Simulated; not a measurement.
# H_i (6-fold void) in Na3ScF6 (P2_1/c), charge −1

How does the lattice of Na3ScF6 (P2_1/c) respond to H_i (6-fold void) at charge −1, and which states lie at the filling edge? The model is a cell of 80 host atoms with 1 H put in.

Main program and level: unnamed code; plane-wave PAW DFT, LDA; relaxation and single points of a defect supercell at fixed charge in a uniform background.

## (1) The structure

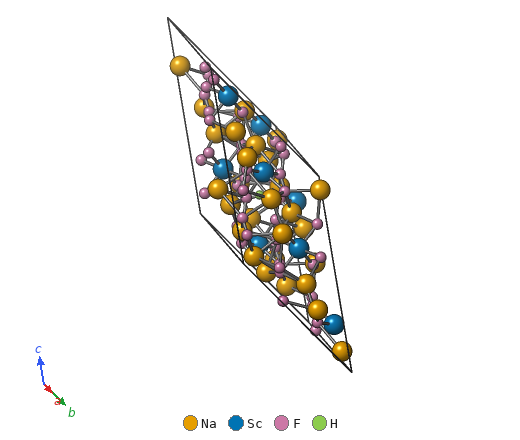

Start, viewed slightly off an axis; sodium orange, scandium blue, fluorine pink, hydrogen green. Bonds to atoms that aren't drawn are left out. Some periodic images of atoms are drawn too.

The cell holds 81 atoms: 24 Na, 8 Sc, 48 F and 1 H. Cell: a = 14.420 Å, b = 9.704 Å, c = 14.420 Å, α = 131.2°, β = 133.5°, γ = 78.7°. It derives from Na3ScF6 (space group P2_1/c). Nearest the centre at fractional (0.247, 0.262, 0.075): H81 at 0.00 Å, F73 at 1.92 Å, F57 at 1.93 Å, Na6 at 1.95 Å, F33 at 1.95 Å, Na22 at 1.97 Å, F41 at 2.00 Å, Na14 at 2.66 Å. The cell carries charge −1.

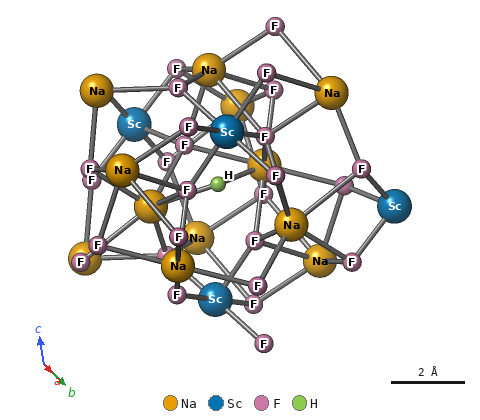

The atoms within 5 Å of the centre.

Screening for the image-charge correction: ε∞ = (2.12, 2.10, 2.11), ε0 = principal values (6.13, 7.03, 30.48), computed on the host (DFPT, PBEsol, on the LDA cell), and a cell off the functional's own equilibrium shifts the ionic part.

The cell's shortest repeat is 9.7 Å.

## (2) Relaxation, LDA

Each atom starts 0.05 Å or so off its site in a random direction. Forces are taken at the zone centre alone. The cell holds 1 electron more than the neutral one, with a uniform background that keeps it neutral on the whole.

The input, qm1.relax_smeared/input.yaml:

```yaml
crystal:
  lattice:
    - [-10.68146621, 5.68821058, 7.84193655]
    - [0.17200666, -5.68821058, 7.85997114]
    - [10.68146621, 5.68821058, -7.84193655]
  atoms:
    - { symbol: Na, position: [0.34966578, 0.27038731, 0.35974352] }
    - { symbol: Na, position: [0.34966578, 0.77038731, 0.85974352] }
    - { symbol: Na, position: [0.84966578, 0.27038731, 0.85974352] }
    - { symbol: Na, position: [0.84966578, 0.77038731, 0.35974352] }
    - { symbol: Na, position: [0.08935622, 0.47961269, 0.32927847] }
    - { symbol: Na, position: [0.08935622, 0.97961269, 0.82927847] }
    - { symbol: Na, position: [0.58935622, 0.47961269, 0.82927847] }
    - { symbol: Na, position: [0.58935622, 0.97961269, 0.32927847] }
    - { symbol: Na, position: [0.15033422, 0.22961269, 0.64025648] }
    - { symbol: Na, position: [0.15033422, 0.72961269, 0.14025648] }
    - { symbol: Na, position: [0.65033422, 0.22961269, 0.14025648] }
    - { symbol: Na, position: [0.65033422, 0.72961269, 0.64025648] }
    - { symbol: Na, position: [0.41064378, 0.02038731, 0.67072153] }
    - { symbol: Na, position: [0.41064378, 0.52038731, 0.17072153] }
    - { symbol: Na, position: [0.91064378, 0.02038731, 0.17072153] }
    - { symbol: Na, position: [0.91064378, 0.52038731, 0.67072153] }
    - { symbol: Na, position: [0.25, 0.25, 0.5] }
    - { symbol: Na, position: [0.25, 0.75, 0.0] }
    - { symbol: Na, position: [0.75, 0.25, 0.0] }
    - { symbol: Na, position: [0.75, 0.75, 0.5] }
    - { symbol: Na, position: [0.25, 0.0, 0.75] }
    - { symbol: Na, position: [0.25, 0.5, 0.25] }
    - { symbol: Na, position: [0.75, 0.0, 0.25] }
    - { symbol: Na, position: [0.75, 0.5, 0.75] }
    - { symbol: Sc, position: [0.0, 0.25, 0.75] }
    - { symbol: Sc, position: [0.0, 0.75, 0.25] }
    - { symbol: Sc, position: [0.5, 0.25, 0.25] }
    - { symbol: Sc, position: [0.5, 0.75, 0.75] }
    - { symbol: Sc, position: [0.0, 0.0, 0.0] }
    - { symbol: Sc, position: [0.0, 0.5, 0.5] }
    - { symbol: Sc, position: [0.5, 0.0, 0.5] }
    - { symbol: Sc, position: [0.5, 0.5, 0.0] }
    - { symbol: F, position: [0.18432817, 0.41876504, 0.02098419] }
    - { symbol: F, position: [0.18432817, 0.91876504, 0.52098419] }
    - { symbol: F, position: [0.68432817, 0.41876504, 0.52098419] }
    - { symbol: F, position: [0.68432817, 0.91876504, 0.02098419] }
    - { symbol: F, position: [0.10221915, 0.33123496, 0.51556313] }
    - { symbol: F, position: [0.10221915, 0.83123496, 0.01556313] }
    - { symbol: F, position: [0.60221915, 0.33123496, 0.01556313] }
    - { symbol: F, position: [0.60221915, 0.83123496, 0.51556313] }
    - { symbol: F, position: [0.31567183, 0.08123496, 0.97901581] }
    - { symbol: F, position: [0.31567183, 0.58123496, 0.47901581] }
    - { symbol: F, position: [0.81567183, 0.08123496, 0.47901581] }
    - { symbol: F, position: [0.81567183, 0.58123496, 0.97901581] }
    - { symbol: F, position: [0.39778085, 0.16876504, 0.48443687] }
    - { symbol: F, position: [0.39778085, 0.66876504, 0.98443687] }
    - { symbol: F, position: [0.89778085, 0.16876504, 0.98443687] }
    - { symbol: F, position: [0.89778085, 0.66876504, 0.48443687] }
    - { symbol: F, position: [0.06253933, 0.04486632, 0.6629523] }
    - { symbol: F, position: [0.06253933, 0.54486632, 0.1629523] }
    - { symbol: F, position: [0.56253933, 0.04486632, 0.1629523] }
    - { symbol: F, position: [0.56253933, 0.54486632, 0.6629523] }
    - { symbol: F, position: [0.11808598, 0.20513368, 0.26767301] }
    - { symbol: F, position: [0.11808598, 0.70513368, 0.76767301] }
    - { symbol: F, position: [0.61808598, 0.20513368, 0.76767301] }
    - { symbol: F, position: [0.61808598, 0.70513368, 0.26767301] }
    - { symbol: F, position: [0.43746067, 0.45513368, 0.3370477] }
    - { symbol: F, position: [0.43746067, 0.95513368, 0.8370477] }
    - { symbol: F, position: [0.93746067, 0.45513368, 0.8370477] }
    - { symbol: F, position: [0.93746067, 0.95513368, 0.3370477] }
    - { symbol: F, position: [0.38191402, 0.29486632, 0.73232699] }
    - { symbol: F, position: [0.38191402, 0.79486632, 0.23232699] }
    - { symbol: F, position: [0.88191402, 0.29486632, 0.23232699] }
    - { symbol: F, position: [0.88191402, 0.79486632, 0.73232699] }
    - { symbol: F, position: [0.34829856, 0.33201458, 0.913991] }
    - { symbol: F, position: [0.34829856, 0.83201458, 0.413991] }
    - { symbol: F, position: [0.84829856, 0.33201458, 0.413991] }
    - { symbol: F, position: [0.84829856, 0.83201458, 0.913991] }
    - { symbol: F, position: [0.08197642, 0.41798542, 0.76628398] }
    - { symbol: F, position: [0.08197642, 0.91798542, 0.26628398] }
    - { symbol: F, position: [0.58197642, 0.41798542, 0.26628398] }
    - { symbol: F, position: [0.58197642, 0.91798542, 0.76628398] }
    - { symbol: F, position: [0.15170144, 0.16798542, 0.086009] }
    - { symbol: F, position: [0.15170144, 0.66798542, 0.586009] }
    - { symbol: F, position: [0.65170144, 0.16798542, 0.586009] }
    - { symbol: F, position: [0.65170144, 0.66798542, 0.086009] }
    - { symbol: F, position: [0.41802358, 0.08201458, 0.23371602] }
    - { symbol: F, position: [0.41802358, 0.58201458, 0.73371602] }
    - { symbol: F, position: [0.91802358, 0.08201458, 0.73371602] }
    - { symbol: F, position: [0.91802358, 0.58201458, 0.23371602] }
    - { symbol: H, position: [0.24675, 0.2619, 0.075462] }
  host:
    repeats: [1, 1, 1]
    atoms:
      - { symbol: Na, position: [0.34966578, 0.27038731, 0.35974352] }
      - { symbol: Na, position: [0.34966578, 0.77038731, 0.85974352] }
      # ... 78 more atoms of the perfect host
total_charge: -1
basis:
  ecutwfc: 420
  xc_grid: 2
hamiltonian:
  xc: lda
kpoints:
  mp_grid: { grid: [1, 1, 1] }
scf:
  occupations: { method: fermi_dirac, width: 0.01 }
  max_iter: 80
output:
  forces: true
  charged_corrections:
    epsilon: [2.12, 2.1, 2.11]
    static_epsilon: [[7.51, 0.0, -5.63], [0.0, 7.03, 0.0], [-5.63, 0.0, 29.1]]
    defect_position: [0.24675, 0.2619, 0.075462]
relax:
  f_tol: 0.01
  max_steps: 80
  random_displacement: { amplitude: 0.05, seed: 4227 }
checkpoint:
  write: "../qm1.relax_smeared.run"
  compress: false
  write_wavefunctions: true
  write_every: 100000
```

Run with:

```console
$ dft run input.yaml --threads 4 --pin off --max-ram 7536MiB --backend cpu --events-out ev --progress --plain --runs-dir out
```

Numbers of over 12 decimals in the logs are rounded to 6 here.

The log of the run:

```text
[... repeated set-up lines and file paths are left out, and long positions are rounded to six places ...]
Engine: dft, aarch64-unknown-linux-gnu
Pseudopotentials: kind: paw
Pseudopotential: Na, paw, valence charge 9, recommended cutoff 420 eV (normal), Na.paw
Pseudopotential: Sc, paw, valence charge 11, recommended cutoff 420 eV (normal), Sc.paw
Pseudopotential: F, paw, valence charge 7, recommended cutoff 420 eV (normal), F.paw
Pseudopotential: H, paw, valence charge 1, recommended cutoff 420 eV (normal), H.paw
Functional definition: SPW92
  exchange = slater_x
  correlation = pw_c
Crystal: 81 atoms, lattice volume = 970.464 Å³
Basis set: ecut = 420 eV, 18977 PW (Γ), exchange–correlation on 200×144×200 points (8 copies of the dense FFT grid, shifted against one another)
Bands: 402, of which v1, the nominal top of the filled ones, is band 321 counted from 1 (320 counted from 0)
Symmetry: 1 space group operations
k-points: 1
Non-local potential: Na, projectors of the file, l = 0: 3, l = 1: 2, l = 2: 1
Non-local potential: Sc, projectors of the file, l = 0: 3, l = 1: 2, l = 2: 3, l = 3: 1
Non-local potential: F, projectors of the file, l = 0: 2, l = 1: 2, l = 2: 1
Non-local potential: H, projectors of the file, l = 0: 2, l = 1: 1
PAW form: soft (Blöchl's): semilocal exchange-correlation on the pseudo side does not see the compensation charge
PAW frozen core: Na, regenerated for the run's functional, and the local potential with it (the file was generated under x = pbe(κ = 0.804, μ = 0.219515), c = pbe(β = 0.066725))
PAW frozen core: Sc, regenerated for the run's functional, and the local potential with it (the file was generated under x = pbe(κ = 0.804, μ = 0.219515), c = pbe(β = 0.066725))
PAW frozen core: F, regenerated for the run's functional, and the local potential with it (the file was generated under x = pbe(κ = 0.804, μ = 0.219515), c = pbe(β = 0.066725))
PAW one-centre angular grid: Na, 110 points (default); XC on 64 Gauss nodes
PAW one-centre angular grid: Sc, 590 points (default); XC on 64 Gauss nodes
PAW one-centre angular grid: F, 110 points (default); XC on 64 Gauss nodes
PAW one-centre angular grid: H, 110 points (default); XC on 64 Gauss nodes
Initial density: superposition of atomic densities (neutral atoms scaled as one to the charged cell's electrons: chi_scale 0, normalization atom), corrected by the library's trained network
Initial wavefunctions: pseudopotential atomic-orbital guess
Functional: x = slater, c = lda
SCF iter   1: F=—  HF=-90147.293067 eV  |F-HF|=—  |Δ(HF+E_count)|=         —  Δρ=2.90e-2  dr2=9.05e0  ethr=1.77e-3  ⟨swp⟩=6.0  Hψ=1512  notcnv=0  defer=43
preconditioner: auto → Resta (q_TF=auto, 2.547 Å⁻¹)  ε∞=3.0  [insulator: Δε(μ)=2.734 eV  Ē_g=20.065 eV  σ=0.010 eV  W_gap=1.00  n_scr=262 (ndim 8)  ℏωp=28.7 eV  f_vac=0.121  D(μ)=0.00/eV (n_scr^D=0)  ε∞_Penn≈3.0]
SCF iter   2: F=—  HF=-90144.673609 eV  |F-HF|=—  |Δ(HF+E_count)|=    2.62e0  Δρ=8.45e-3  dr2=6.18e-1  ethr=1.41e-3  ⟨swp⟩=2.0  Hψ=588  notcnv=0  defer=70
SCF iter   3: F=—  HF=-90144.530055 eV  |F-HF|=—  |Δ(HF+E_count)|=   1.44e-1  Δρ=4.11e-3  dr2=1.46e-1  ethr=9.62e-5  ⟨swp⟩=3.0  Hψ=766  notcnv=0  defer=70
SCF iter   4: F=—  HF=-90144.510715 eV  |F-HF|=—  |Δ(HF+E_count)|=   1.93e-2  Δρ=1.80e-3  dr2=6.75e-2  ethr=2.27e-5  ⟨swp⟩=2.0  Hψ=475  notcnv=0  defer=70
SCF iter   5: F=—  HF=-90144.503640 eV  |F-HF|=—  |Δ(HF+E_count)|=   7.07e-3  Δρ=1.72e-3  dr2=4.46e-2  ethr=1.05e-5  ⟨swp⟩=5.0  Hψ=496  notcnv=0  defer=70
SCF iter   6: F=—  HF=-90144.498959 eV  |F-HF|=—  |Δ(HF+E_count)|=   4.68e-3  Δρ=3.54e-4  dr2=1.64e-3  ethr=6.94e-6  ⟨swp⟩=2.0  Hψ=473  notcnv=0  defer=70
SCF iter   7: F=—  HF=-90144.500959 eV  |F-HF|=—  |Δ(HF+E_count)|=   2.00e-3  Δρ=1.06e-4  dr2=1.18e-4  ethr=2.55e-7  ⟨swp⟩=2.0  Hψ=337  notcnv=0  defer=70
SCF iter   8: F=—  HF=-90144.500954 eV  |F-HF|=—  |Δ(HF+E_count)|=   5.44e-6  Δρ=5.10e-5  dr2=5.23e-5  ethr=1.83e-8  ⟨swp⟩=2.0  Hψ=530  notcnv=0  defer=70
SCF iter   9: F=-90144.500947 eV  HF=-90144.500948 eV  |F-HF|=1.26e-6  |Δ(HF+E_count)|=   5.87e-6  Δρ=1.10e-5  dr2=1.90e-6  ethr=3.89e-10  ⟨swp⟩=2.0  Hψ=1084  notcnv=0
SCF 1 converged in 9 iterations: F = -90144.500947 eV  dr2 = 1.90e-6
  greatest PAW one-centre occupation: 0.999 electrons in one spin orbital (limit 2), on the Na atom at site 21 (counted from 0), in its partial waves of l = 0
relax step   1: F+E_penalty+E_count = -90144.50094681 eV  Δ(F+E_penalty+E_count) = +0.000e0 eV  max|allowed force component| = 1.800e0 eV/Å  Δτ_max = 0.0000 Å  (9 SCF iters, dr2 threshold 2.50e-6 eV, accepted)
[... the SCF cycles and remarks between the steps are left out from here to the last step ...]
relax step   2: F+E_penalty+E_count = -90145.86786596 eV  Δ(F+E_penalty+E_count) = -1.367e0 eV  max|allowed force component| = 1.731e0 eV/Å  Δτ_max = 0.1998 Å  (7 SCF iters, dr2 threshold 1.00e-4 eV, accepted)
relax step   3: F+E_penalty+E_count = -90146.93850100 eV  Δ(F+E_penalty+E_count) = -1.071e0 eV  max|allowed force component| = 1.061e0 eV/Å  Δτ_max = 0.1939 Å  (6 SCF iters, dr2 threshold 1.00e-4 eV, accepted)
relax step   4: F+E_penalty+E_count = -90147.38059639 eV  Δ(F+E_penalty+E_count) = -4.421e-1 eV  max|allowed force component| = 8.860e-1 eV/Å  Δτ_max = 0.2000 Å  (6 SCF iters, dr2 threshold 1.00e-4 eV, accepted)
relax step   5: F+E_penalty+E_count = -90147.68998219 eV  Δ(F+E_penalty+E_count) = -3.094e-1 eV  max|allowed force component| = 3.849e-1 eV/Å  Δτ_max = 0.1958 Å  (6 SCF iters, dr2 threshold 1.00e-4 eV, accepted)
relax step   6: F+E_penalty+E_count = -90147.86287771 eV  Δ(F+E_penalty+E_count) = -1.729e-1 eV  max|allowed force component| = 2.229e-1 eV/Å  Δτ_max = 0.1965 Å  (6 SCF iters, dr2 threshold 2.80e-5 eV, accepted)
relax step   7: F+E_penalty+E_count = -90147.94762661 eV  Δ(F+E_penalty+E_count) = -8.475e-2 eV  max|allowed force component| = 1.392e-1 eV/Å  Δτ_max = 0.2000 Å  (7 SCF iters, dr2 threshold 9.38e-6 eV, accepted)
relax step   8: F+E_penalty+E_count = -90147.97593357 eV  Δ(F+E_penalty+E_count) = -2.831e-2 eV  max|allowed force component| = 3.707e-2 eV/Å  Δτ_max = 0.1422 Å  (6 SCF iters, dr2 threshold 6.49e-6 eV, accepted)
relax step   9: F+E_penalty+E_count = -90147.97820469 eV  Δ(F+E_penalty+E_count) = -2.271e-3 eV  max|allowed force component| = 6.309e-2 eV/Å  Δτ_max = 0.1179 Å  (8 SCF iters, accepted)
relax step  10: F+E_penalty+E_count = -90147.98431781 eV  Δ(F+E_penalty+E_count) = -6.113e-3 eV  max|allowed force component| = 3.962e-2 eV/Å  Δτ_max = 0.0332 Å  (7 SCF iters, dr2 threshold 2.82e-7 eV, accepted)
relax step  11: F+E_penalty+E_count = -90147.98502210 eV  Δ(F+E_penalty+E_count) = -7.043e-4 eV  max|allowed force component| = 1.449e-2 eV/Å  Δτ_max = 0.0126 Å  (6 SCF iters, dr2 threshold 6.19e-7 eV, accepted)
SCF iter   1: F=—  HF=-90147.983394 eV  |F-HF|=—  |Δ(HF+E_count)|=         —  Δρ=4.28e-4  dr2=9.62e-4  ethr=1.69e-6  ⟨swp⟩=4.0  Hψ=810  notcnv=0  defer=61
SCF iter   2: F=—  HF=-90147.983117 eV  |F-HF|=—  |Δ(HF+E_count)|=   2.77e-4  Δρ=2.19e-4  dr2=2.68e-4  ethr=1.50e-7  ⟨swp⟩=2.0  Hψ=468  notcnv=0  defer=61
SCF iter   3: F=—  HF=-90147.982999 eV  |F-HF|=—  |Δ(HF+E_count)|=   1.17e-4  Δρ=4.62e-5  dr2=1.38e-5  ethr=4.18e-8  ⟨swp⟩=2.0  Hψ=654  notcnv=0  defer=61
SCF iter   4: F=—  HF=-90147.985104 eV  |F-HF|=—  |Δ(HF+E_count)|=   2.10e-3  Δρ=1.96e-5  dr2=2.50e-6  ethr=2.15e-9  ⟨swp⟩=2.0  Hψ=625  notcnv=0  defer=61
SCF iter   5: F=—  HF=-90147.985104 eV  |F-HF|=—  |Δ(HF+E_count)|=   4.94e-7  Δρ=4.57e-6  dr2=2.33e-7  ethr=3.90e-10  ⟨swp⟩=2.0  Hψ=625  notcnv=0  defer=61
SCF iter   6: F=-90147.985104 eV  HF=-90147.985104 eV  |F-HF|=4.96e-9  |Δ(HF+E_count)|=   2.44e-8  Δρ=1.27e-6  dr2=1.85e-8  ethr=1.56e-11  ⟨swp⟩=3.0  Hψ=1040  notcnv=0
SCF 12 converged in 6 iterations: F = -90147.985104 eV  dr2 = 1.85e-8
relax step  12: F+E_penalty+E_count = -90147.98510381 eV  Δ(F+E_penalty+E_count) = -8.171e-5 eV  max|allowed force component| = 1.783e-3 eV/Å  Δτ_max = 0.0046 Å  (6 SCF iters, accepted)
NSCF: frozen V_eff on 1 k-points
the band table was solved once a step of the walk had ended and its energy, with any forces and stress, was formed, with the checks that follow a solve (1370 applications of the Hamiltonian). They found nothing against the state; [...]
SCF converged after 6 iterations
Free energy (F): -90147.985104 eV
Harris-Foulkes:  -90147.985104 eV  (|F-HF|=4.96e-9)
Internal energy: -90147.985104 eV  (E = F + TS)
E sigma→0 (E₀):  -90147.985104 eV
Fermi energy:    6.640708 eV
--- Per-component energies (eV) ---
  E_band       = -7997.598369
  E_kinetic    = 14934.869210
  E_local      = -61806.598873  (includes V_loc(G=0)·N_el)
  E_nonlocal   = 7093.094353
  E_hartree    = 22013.069613
  E_xc         = -5542.451053
  E_vxc        = -7142.518957  (∫ρ·V_xc dr)
  E_paw        = -22144.070430  (= ΣΔE_a)
  E_vpaw       = -5102.675951  (= ΣTr[D̂ρ^β])
  E_aug_tail   = 0.093931  (compensation charges beyond the density's cutoff)
  E_ewald      = -44707.248679
  E_core_change = 11.256825  (= ΣΔE_core)
  E_smearing   = -0.000000  (= −TS)
  E_closure    = 0.000000  (closes the sum)
  E_deformation_potential = -13.640973  (in the stress; not in F)
  Σ components = -90147.985104   (vs F -90147.985104, Δ=0.00e0)
--- Forces (eV/Å), atoms counted from 1 ---
  atom   1  Na     0.00063133     0.00013843     0.00036576
  atom   2  Na    -0.00053831     0.00010504     0.00017528
  [... 3 atoms left out ...]
  atom   6  Na    -0.00053896    -0.00036275    -0.00062376
  [... 7 atoms left out ...]
  atom  14  Na    -0.00037143    -0.00063373     0.00160255
  [... 7 atoms left out ...]
  atom  22  Na     0.00060627    -0.00007275    -0.00028864
  [... 4 atoms left out ...]
  atom  27  Sc    -0.00178168     0.00156104     0.00006104
  [... 5 atoms left out ...]
  atom  33  F     -0.00012818     0.00125994     0.00013589
  [... 7 atoms left out ...]
  atom  41  F      0.00137508     0.00016565     0.00116832
  [... 15 atoms left out ...]
  atom  57  F     -0.00009924    -0.00032074     0.00005522
  [... 15 atoms left out ...]
  atom  73  F      0.00007487     0.00005913     0.00015614
  [... 5 atoms left out ...]
  atom  79  F      0.00021964    -0.00061683    -0.00025322
  [... 1 atom left out ...]
  atom  81  H      0.00082065    -0.00028297     0.00031838
  max |Σ_I F_I| component: 4.38e-4 eV/Å
--- Charged-cell corrections in eV (Makov–Payne, q = -1.000 e, ε = [[7.510, 0.000, -5.630], [0.000, 7.030, 0.000], [-5.630, 0.000, 29.100]]) ---
  F (periodic)     = -90147.985104  (uncorrected; the corrections below are reported, never added to it)
  E_corr1          = +0.178506  (monopole, q²α_M/2ε̄L, of the cell on which ε is isotropic)
  F Makov-Payne    = -90147.806598  (F + E_corr1; no measured alignment; for a localised charge, not one spread in a band: unchecked)
  no potential alignment in this run, which stands beside a crystal: run the host's input off dft write-host-input, and read the two finished runs by dft place-levels (neither reads a slab, a wire or a sheet, whose cell leaves a vacuum)
--- Band table (eV) ---
  k-point 0: bands = ["-44.9900", "-44.9525", "-44.9325", "-44.9236", [... 394 left out ...] "14.7238", "14.7543", "14.8104", "14.8417"]
--- Relaxed structure (12 steps of the walk, 12 accepted, 0 SCFs on fresh bases) ---
  F+E_penalty+E_count = -90147.98510381 eV   max|allowed force component| = 1.783e-3 eV/Å
  atoms:
    - { symbol: Na, position: [0.357936, 0.273921, 0.368559] }
    - { symbol: Na, position: [0.354168, 0.761524, 0.860642] }
    [... 3 atoms left out ...]
    - { symbol: Na, position: [0.120420, 1.018580, 0.864978] }
    [... 7 atoms left out ...]
    - { symbol: Na, position: [0.409663, 0.530454, 0.164565] }
    [... 7 atoms left out ...]
    - { symbol: Na, position: [0.271366, 0.500237, 0.261584] }
    [... 4 atoms left out ...]
    - { symbol: Sc, position: [0.483113, 0.255339, 0.241679] }
    [... 5 atoms left out ...]
    - { symbol: F, position: [0.177176, 0.451723, 0.023385] }
    [... 7 atoms left out ...]
    - { symbol: F, position: [0.318576, 0.021870, 0.950784] }
    [... 15 atoms left out ...]
    - { symbol: F, position: [0.487701, 0.477589, 0.432133] }
    [... 15 atoms left out ...]
    - { symbol: F, position: [0.149146, 0.168619, 0.090940] }
    [... 5 atoms left out ...]
    - { symbol: F, position: [0.925597, 0.084504, 0.741633] }
    [... 1 atom left out ...]
    - { symbol: H, position: [0.335104, 0.328147, 0.137243] }
```

Run time: 1.9 min. Hardware: 4 threads of Arm Neoverse V1, shared host; peak memory 1.6 GiB; 7 min of CPU time.

(Part 1 of 2 ends here.)

[Logs are printed without paths, hosts, clocks, repeated set-up lines and the standing remarks that a program may print on its own settings, such as how far it seeks lower states.]

[Hosts, paths, dates, database ids (printed as entryN), source tags and the programs' standing remarks are cut or masked in the printed files.]

[A defect's name tells the site on which it was built; relaxed atoms can leave that site.]

[For some hosts the program warned that the k-mesh of the response run may be too coarse for force constants and the static dielectric constant; such warnings are not shown here.]
